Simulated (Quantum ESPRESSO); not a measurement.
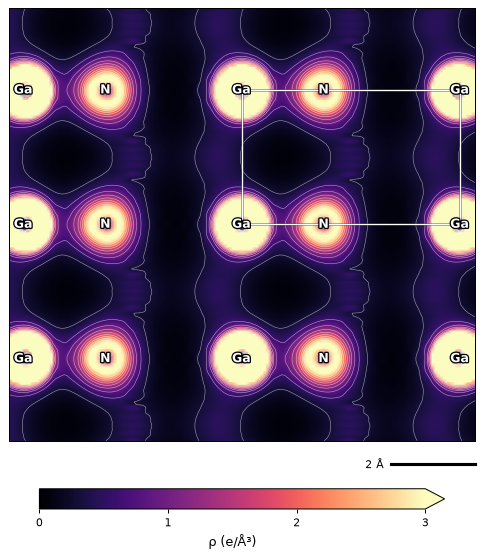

The picture shows: GaN. Valence pseudo-density on the (11̄0) plane of the conventional cell.

Space group P6₃mc.

The calculation used Quantum ESPRESSO, Kohn-Sham DFT of a periodic cell, r2SCAN50, PseudoDojo 0.4.1 SR PBE standard.

The density is the valence pseudo-density of a pseudopotential calculation; it isn't the true density close to the nuclei.

Question: What do the fields say about this system?

Answer: Atoms in the plane: Ga and N. Atoms just off the plane (Ga, 0.9 Å away and N, 0.9 Å away) can leave unmarked features too. Ga–N (1.94 Å): ρ at the midpoint is about 0.83 e/Å³. Between the atoms the lowest density in this plane is 0.06 e/Å³.

Question: Does the calculation give a band gap?

Answer: It is gapped, with a Kohn–Sham gap of 5.7 eV on the k-point mesh (the band edges may lie off the mesh, which would make the gap smaller).

Cost: the Quantum ESPRESSO run behind this (4 atoms in its input) needed 2 min of wall time on 2 MPI ranks of Arm Neoverse V1. The host was shared with other jobs. The version of Quantum ESPRESSO was 7.5.
